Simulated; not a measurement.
# Sr vacancy in SrCl₂: how the atoms around it move

A Sr vacancy in SrCl₂, a crystal with space group Fm3̄m: charge state +1, in a supercell of 53 atoms whose total spin moment was set to 1 μB. The atoms were relaxed with PBEsol.

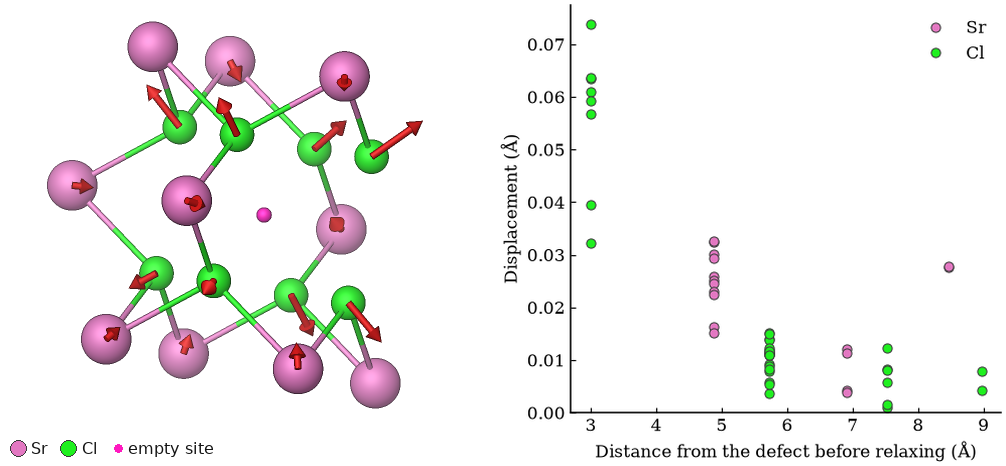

Left: the surroundings of the defect before relaxing, with arrows 20 times as long as the displacements. Right: how far each atom moves.

The nearest neighbours of the empty site are eight Cl. Their distance from it grows from 2.99 to 3.04 Å on average. The largest displacement is 0.07 Å; beyond 4.9 Å, half the shortest distance between a defect and its periodic image, no atom moves by more than 0.03 Å.

Cost of the run (relaxation of atoms, PBEsol, spin-polarised, Sr17Cl36, 53 atoms, charge +1, k-mesh 1×1×1, cutoff 420 eV): 8.2 min of wall time on 4 threads of Arm Neoverse V2, shared host.
